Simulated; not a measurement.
# Polarisability and absorbance of two-dimensional NiH2O2 (model structure), part 2 of 2

Aim: how much light one layer of NiH2O2 (model structure) absorbs, and at which energies. The cell was made here by substitution or stacking, whether or not such a phase is known.

DFT, PBE, plane-wave PAW, default files, scalar-relativistic, independent-particle optical response without local fields.

So far: Set-up; Relaxation.

## (3) Ground state and bands

First the ground state: is it a metal or has it a gap?

This step: DFT, PBE, plane-wave PAW, default files, scalar-relativistic, ground state.

The cell differs from the one that the last finished run ended in (c 31.379 → 18.930 Å).

File input.yaml:

```yaml
crystal:
  lattice:
    - [3.1582978402, -0.0059918063, 0.0]
    - [1.5844349408, 2.732114029, 0.0]
    - [0.0, 0.0, 18.93]
  atoms:
    - { symbol: Ni, position: [0.2963389558, 0.3618152562, 0.5], spin: 1.0 }
    - { symbol: O, position: [-0.0369868534, 0.0284843333, 0.5526135034] }
    - { symbol: O, position: [0.6296698787, 0.6951410654, 0.4473864966] }
    - { symbol: H, position: [0.9629979369, 0.0284786, 0.6037551761] }
    - { symbol: H, position: [0.629675612, 0.6951562751, 0.3962448239] }
magnetization:
  spin_polarized: true
kpoints:
  mp_grid: { grid: [10, 10, 1] }
  band_path:
    path:
      - [0.0, 0.0, 0.0]
      - [0.3333265, -0.3333265, 0.0]
      - [0.6666735, 0.3333265, 0.0]
      - [0.5, 0.5, 0.0]
      - [0.0, 0.0, 0.0]
    npoints: 15
scf:
  occupations: { method: fermi_dirac, width: 0.05 }
  n_extra_bands: 10
hamiltonian:
  xc: pbe
  pseudopotentials: { kind: paw }
output:
  forces: true
  stress: true
  populations: true
  write_bands: true
  write_density: true
  write_potential: true
  elf: true
  volumetric_format: npy
```

The run is started by

```sh
dft run input.yaml --threads 4 --pin off --max-ram 8192MiB --backend cpu --events-out ev --progress --plain --runs-dir out
```

Numbers of over 12 decimals in the logs are rounded to 6 here.

What it wrote:

```text
Warning: the atoms were moved onto the symmetric positions of the space group found under crystal.symmetry.tolerance 1.0e-5 (fractional; no operation is sought that the atoms, as they stand in a round, miss by more than twice it, and no atom is moved by as much as it), and the run uses the moved positions. Before a round's move an operation carried an atom to 1.52e-5 Å from where it should land, the largest such dist [...]
Warning: 8 symmetry operations that the atoms keep within the bar at which the run's group was sought (crystal.symmetry.tolerance 1.0e-5, or twice it) were not taken beside the 4 unitary ones that the detection took (of a slab, those that keep its plane). If the more symmetric cell is meant, write the vectors of crystal.lattice to more decimals, or, with the positions in fractional coordinates, give it by lengths and [...]
[...]
Crystal: 5 atoms, lattice volume = 163.523 Å³
Basis set: ecut = 420 eV, 3147 PW (Γ), exchange–correlation on 48×48×256 points (8 copies of the dense FFT grid, shifted against one another)
Bands: 26, of which v1, the nominal top of the filled ones, is band 16 counted from 1 (15 counted from 0)
Symmetry: 4 space group operations
[...]
k-points: 31 of 100
[...]
Starting moments: Σ|m| = 1 μB on 1 of 5 sites
[...]
SCF iter   1: F=—  HF=-7007.759304 eV  |F-HF|=—  |Δ(HF+E_count)|=         —  Δρ=5.82e-2 (↑5.74e-2 ↓5.82e-2)  dr2=1.03e1  dr2_m=2.52e0  M=2.000 μB ∫|m|=2.020 μB  β_m=0.30  ethr=3.10e-3  ⟨swp⟩=6.6  Hψ=8326  notcnv=0  defer=14
[...]
SCF iter  11: F=-7005.448703 eV  HF=-7005.448703 eV  |F-HF|=7.39e-9  |Δ(HF+E_count)|=   1.01e-8  Δρ=1.70e-6 (↑1.70e-6 ↓1.58e-6)  dr2=8.60e-9  dr2_m=3.97e-10  M=2.000 μB ∫|m|=2.046 μB  ethr=1.36e-10  ⟨swp⟩=13.5  Hψ=12407  notcnv=0
SCF 1 converged in 11 iterations: F = -7005.448703 eV  dr2 = 8.60e-9
[...]
WARN: The output density's exchange-correlation potential varies sharply where the density is thin. Do not read a vacuum level from v_tot or v_xc, or from such a field of the output density. On a cell that repeats whose density bears no net charge and no dipole along the vacuum's axis use v_es (v_loc + v_h of the components); under efield.dipole_correction with no amplitude use v_es + v_field, which holds any externa [...]
NSCF: frozen V_eff on 61 k-points
SCF converged after 11 iterations
Magnetization: 2.0000 μB (17.0000 up, 15.0000 down)
Absolute magnetization: 2.0443 μB (∫|ρ↑−ρ↓|, with the PAW one-centre terms)
[...]
Per-site moments (μB) at R_I (Å): [(1.597211, 0.857051), (0.071587, 0.399346), (0.071587, 0.399346), (0.00140046, 0.399346), (0.00140046, 0.399346)]
Free energy (F): -7005.448703 eV
[...]
Internal energy: -7005.448703 eV  (E = F + TS)
E sigma→0 (E₀):  -7005.448703 eV
Entropy (-TS):   -0.000001 eV (-0.000 meV/atom)
Fermi energy:    0.381384 eV
[...]
--- Forces (eV/Å), atoms counted from 1 ---
  atom   1  Ni     0.00000000    -0.00000000     0.00000000
  atom   2  O     -0.00007072    -0.00004065     0.00021362
  atom   3  O      0.00007072     0.00004065    -0.00021362
  atom   4  H      0.00002162     0.00001243    -0.00089085
  atom   5  H     -0.00002162    -0.00001243     0.00089085
  max |Σ_I F_I| component: 0.00e0 eV/Å
--- Stress (GPa, compression-positive) ---
        0.001694      -0.000323      -0.000055
       -0.000323       0.002070      -0.000032
       -0.000056      -0.000032      -0.001897
  P = ⅓ Tr σ = 0.0006 GPa (0.006 kbar)
--- Band table (eV; the first three rows and the last of 62) ---
  k-point 0 ↑: bands = [... 12 lower, -2.0473, -2.0472, -1.7415, -0.1969, -0.1969, 0.8979, 1.3759, 2.4175, ... 6 higher]
  k-point 1 ↑: bands = [... 12 lower, -1.9607, -1.8484, -1.6887, -0.4393, -0.2595, 1.1707, 1.5881, 2.6332, ... 6 higher]
  k-point 2 ↑: bands = [... 12 lower, -1.9646, -1.5979, -1.5942, -0.9208, -0.3840, 1.8589, 2.1519, 3.2601, ... 6 higher]
  k-point 30 ↓: bands = [... 12 lower, -1.0925, -0.6374, -0.6049, 1.2754, 1.8601, 5.1348, 5.5382, 6.2916, ... 6 higher]
--- Löwdin populations: 5 sites ---
  site symbol       q [e]    m [muB]
     0     Ni     16.8580     1.5630
     1      O      6.8404     0.2121
     2      O      6.8404     0.2121
     3      H      0.6218     0.0054
     4      H      0.6218     0.0054
  spilling = 0.006801 (of n_electrons = 32.000000)
```

Run time: 2.5 s. Hardware: 4 threads of AMD EPYC 9R45, shared host; peak memory 0.67 GiB; 9.3 s of CPU time.

In the SCF lines HF is the Harris–Foulkes energy and dr2 the Hartree energy of the density residual, in eV; the loop may stop once dr2 is under the threshold and the program's other checks hold. Hψ counts applications of the Hamiltonian.

Read-outs, printed or worked out from the files:

| Quantity | Value |
| --- | --- |
| free energy | -7005.4487 eV |
| Fermi energy | 0.3814 eV |
| gap by band count | 1.095 eV |
| magnetization | 2.000 μB |
| absolute magnetization | 2.044 μB |
| site moments | 1.597, 0.07159, 0.07159, 0.001400, 0.001400 μB |
| electrons | 32 |
| symmetry operations | 4 |
| gap on the path | 1.095 eV |

There is a gap, 1.09 eV on the path, so no carriers' term is needed.

Both spins together. Electronic bands along the path, in eV, zero at the Fermi level; v1 is the highest filled band, c1 the lowest empty one:

```csv
point,v4,v3,v2,v1,c1,c2,c3,c4
Γ,-1.25,-1.20,-0.58,-0.58,0.52,0.61,0.99,1.08
X,-1.40,-1.27,-0.99,-0.99,1.05,1.05,5.94,5.94
A1,-1.40,-1.27,-0.99,-0.99,1.05,1.05,5.94,5.94
Y,-1.47,-1.02,-0.99,-0.73,0.89,1.48,4.66,4.75
Γ,-1.25,-1.20,-0.58,-0.58,0.52,0.61,0.99,1.08
```

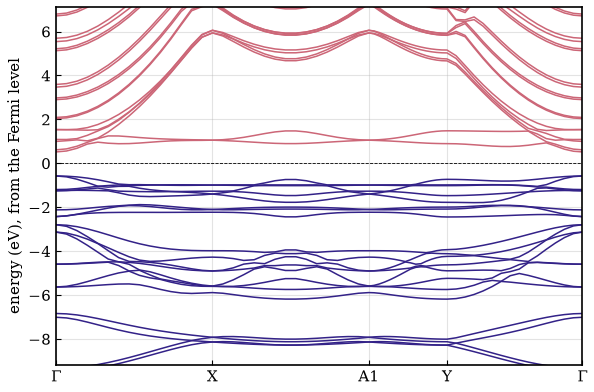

Electronic bands along the path; lines of filled and empty bands in two colours.

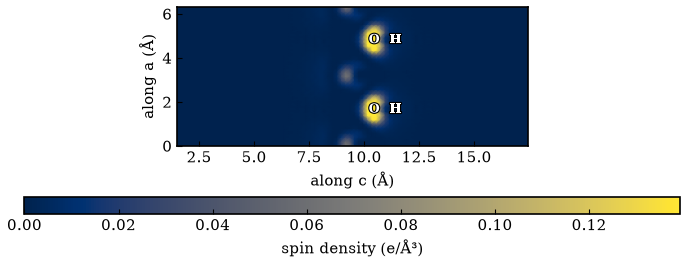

Spin density in the ca plane at fractional y = 0.028, with atoms of O and H within 0.2 Å of it. The map starts off the cell's origin, so that atoms lie inside it. The far vacuum is left out of the map.

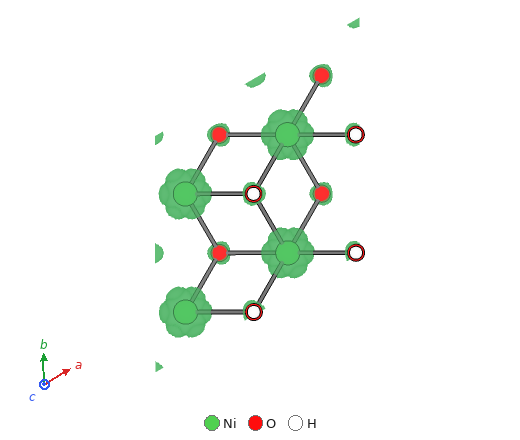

Surface of spin density = 0.27 e/Å³, which holds about 70 % of the integral of its size. 2×2×1 cells are drawn.

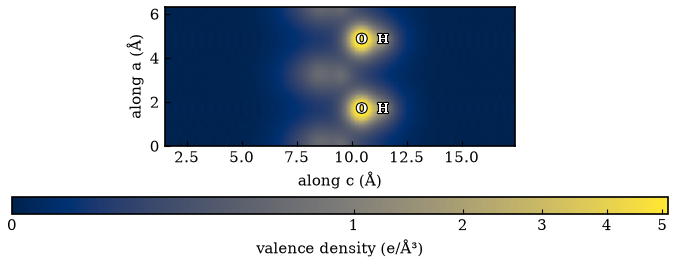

Valence density in the ca plane at fractional y = 0.028, with atoms of O and H within 0.2 Å of it. It is the smooth field of the valence electrons, not physical close to the nuclei. The map starts off the cell's origin, so that atoms lie inside it. The colour scale is stretched toward low values. The far vacuum is left out of the map.

## (4) Spectrum

With the density converged, the vertical transitions are summed over the zone.

This step: DFT, PBE, plane-wave PAW, default files, scalar-relativistic, independent-particle optical response without local fields.

input.yaml, the sections that differ from step 3:

```yaml
kpoints:
  mp_grid: { grid: [10, 10, 1] }
scf:
  occupations: { method: gaussian, width: 0.02 }
output:
  optics:
    e_range: [0, 20]
    de: 0.05
    sigma: 0.1
    nscf_kmesh: { grid: [15, 15, 1] }
    bands: { spectra_wanted_up_to: 20 }
# crystal, magnetization, hamiltonian: as in step 3
```

What it wrote:

```text
[...]
Crystal: 5 atoms, lattice volume = 163.523 Å³
Basis set: ecut = 420 eV, 3147 PW (Γ)
Bands: 22, of which v1, the nominal top of the filled ones, is band 16 counted from 1 (15 counted from 0)
Symmetry: 4 space group operations
[...]
k-points: 31 of 100
[...]
Starting moments: Σ|m| = 1 μB on 1 of 5 sites
[...]
SCF iter   1: F=—  HF=-7007.741115 eV  |F-HF|=—  |Δ(HF+E_count)|=         —  Δρ=5.78e-2 (↑5.76e-2 ↓5.78e-2)  dr2=1.04e1  dr2_m=2.51e0  M=2.000 μB ∫|m|=2.019 μB  β_m=0.30  ethr=3.10e-3  ⟨swp⟩=7.5  Hψ=7590  notcnv=0
[...]
SCF iter  15: F=-7005.448719 eV  HF=-7005.448719 eV  |F-HF|=4.55e-12  |Δ(HF+E_count)|=  1.09e-11  Δρ=4.11e-9 (↑4.11e-9 ↓3.48e-9)  dr2=4.60e-14  dr2_m=4.21e-15  M=2.000 μB ∫|m|=2.046 μB  ethr=1.00e-12  ⟨swp⟩=8.8  Hψ=6304  notcnv=0
SCF 1 converged in 15 iterations: F = -7005.448719 eV  dr2 = 4.60e-14
[...]
output.optics: what the bands over the 76 summed would add to eps1, eps2 and the energy-loss function is held between a lower and an upper bound (7 Lanczos steps). eps1, eps2 and their loss function (loss_summed_bands) are given on every row as the summed bands alone make them. Along an axis, on a row where the two bounds hold the loss function to about 1 % of the greater of itself and 0.5 % of |1/eps|, its cell (loss_completed) is given, with the completed eps1 and eps2 that it is formed of (a cell that is left empty reads nan in the table and null in the record). The two bounds hold it so along every axis on all 401 rows up to 20.000 eV. [rest of the remark cut]
SCF converged after 15 iterations
Magnetization: 2.0000 μB (17.0000 up, 15.0000 down)
Absolute magnetization: 2.0443 μB (∫|ρ↑−ρ↓|, with the PAW one-centre terms)
[...]
Per-site moments (μB) at R_I (Å): [(1.597213, 0.857051), (0.071586, 0.399346), (0.071586, 0.399346), (0.00140002, 0.399346), (0.00140002, 0.399346)]
Free energy (F): -7005.448719 eV
[...]
Internal energy: -7005.448719 eV  (E = F + TS)
E sigma→0 (E₀):  -7005.448719 eV
Fermi energy:    0.351533 eV
[...]
--- Band table (eV; the first three rows and the last of 62) ---
  k-point 0 ↑: bands = [... 12 lower, -2.0472, -2.0471, -1.7415, -0.1968, -0.1968, 0.8997, 1.3791, 2.4125, ... 2 higher]
  k-point 1 ↑: bands = [... 12 lower, -1.9606, -1.8483, -1.6886, -0.4392, -0.2595, 1.1726, 1.5913, 2.6277, ... 2 higher]
  k-point 2 ↑: bands = [... 12 lower, -1.9645, -1.5978, -1.5941, -0.9207, -0.3840, 1.8611, 2.1549, 3.2539, ... 2 higher]
  k-point 30 ↓: bands = [... 12 lower, -1.0924, -0.6373, -0.6048, 1.2755, 1.8602, 5.1367, 5.5404, 6.2930, ... 2 higher]
```

The job ended after 21 s (4 threads; peak memory 2 GiB; 81 s of CPU time).

Numbers from this step:

* static polarisability along x: 1.343 Å
* onset (0.5 % absorbance, or the direct gap if higher): 1.688 eV
* strongest absorbance peak: 12.61 eV
* peak absorbance: 9.066 %
* least direct gap on the mesh: 1.096 eV
* bands summed: 76
* spectra valid up to: 26.24 eV
* program's estimate of the k-sum error in Im epsilon: 0.07 %
* electrons in the f-sum: 12.52

The absorbance of the free sheet, E ∥ x or y has structure finer than the step of the table below, so its rows give means over 1 eV, whole bins alone (the curve runs from 0 to 20 eV). Peaks (eV: height): 2.3: 1.89, 5.0: 7.63, 5.4: 7.83, 12.6: 9.06, 16.4: 8.21.

Absorbance of the free sheet, E ∥ x or y against photon energy; means over each step:

```csv
photon energy (eV),"absorbance of the free sheet, E ∥ x or y (%)"
1,0.0158
2,1.11
3,0.512
4,1.65
5,5.50
6,3.35
7,1.46
8,1.94
9,3.36
10,3.92
11,4.29
12,5.80
13,8.32
14,6.97
15,6.23
16,7.90
17,6.51
18,4.84
19,4.38
```

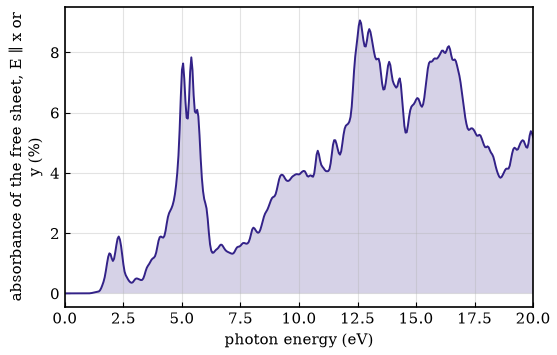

Absorbance of the free sheet, E ∥ x or y against photon energy.

The Im polarisability per area, E ∥ x or y has structure finer than the step of the table below, so its rows give means over 1 eV, whole bins alone (the curve runs from 0 to 20 eV). Peaks (eV: height): 2.3: 1.31, 5.0: 2.57, 5.4: 2.48, 12.6: 1.25.

The Im polarisability per area, E ∥ x or y by photon energy; means over each step:

```csv
photon energy (eV),"Im polarisability per area, E ∥ x or y (Å)"
1,0.0184
2,0.847
3,0.272
4,0.649
5,1.82
6,0.943
7,0.334
8,0.388
9,0.605
10,0.642
11,0.640
12,0.807
13,1.10
14,0.843
15,0.696
16,0.843
17,0.647
18,0.444
19,0.379
```

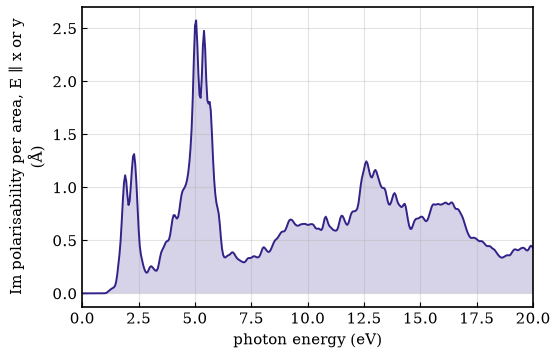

Im polarisability per area, E ∥ x or y against photon energy.

Table of Re polarisability per area, E ∥ x or y by photon energy:

```csv
photon energy (eV),"Re polarisability per area, E ∥ x or y (Å)"
0,1.34
2,1.34
4,1.56
6,-0.457
8,0.562
10,0.478
12,0.604
14,-0.0544
16,-0.0560
18,-0.249
20,-0.145
```

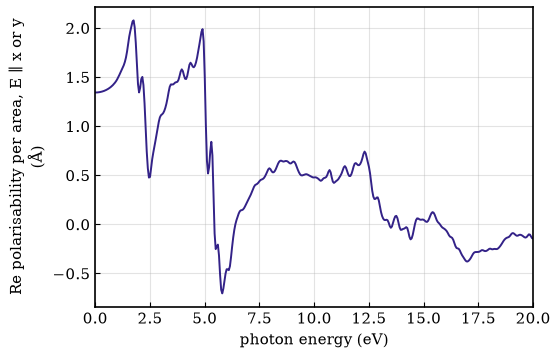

Re polarisability per area, E ∥ x or y against photon energy.

## (5) Results

```json
{
 "gap on the path": "1.09 eV",
 "static polarisability along x": "1.34 Å",
 "onset (0.5 % absorbance, or the direct gap if higher)": "1.69 eV",
 "strongest absorbance peak": "12.6 eV",
 "peak absorbance": "9.07 %"
}
```

In words: At this level (PBE, independent particles) the NiH2O2 sheet has a static in-plane polarisability of 1.34 Å and absorbs 1.8 % of green light at normal incidence. The absorbance passes 0.5 % only at 1.69 eV, 0.59 eV above the least direct gap: the lowest transitions are weak or forbidden for this polarisation, or few states take part. In the base run the highest peak of the absorbance is 9.1 % of normally incident light, at 12.61 eV (E ∥ x, up to 20 eV). Excitons and phonon-assisted transitions are missing, and so are local fields; PBE gaps are as a rule too small, which pulls the onset down and the polarisability up. In the base run ε includes the program's bounded estimate of what the bands above those summed add. The magnetic state comes from one start and need not be the lowest. In the base run the cell is 18.9 Å high, and the in-plane polarisability is (ε − 1) times that height over 4π; a run in another cell uses its own height.

[Logs are printed without paths, hosts, clocks, repeated set-up lines and the standing remarks that a program may print on its own settings, such as how far it seeks lower states.]

[Hosts, paths, dates, database ids (printed as entryN), source tags and the programs' standing remarks are cut or masked in the printed files.]
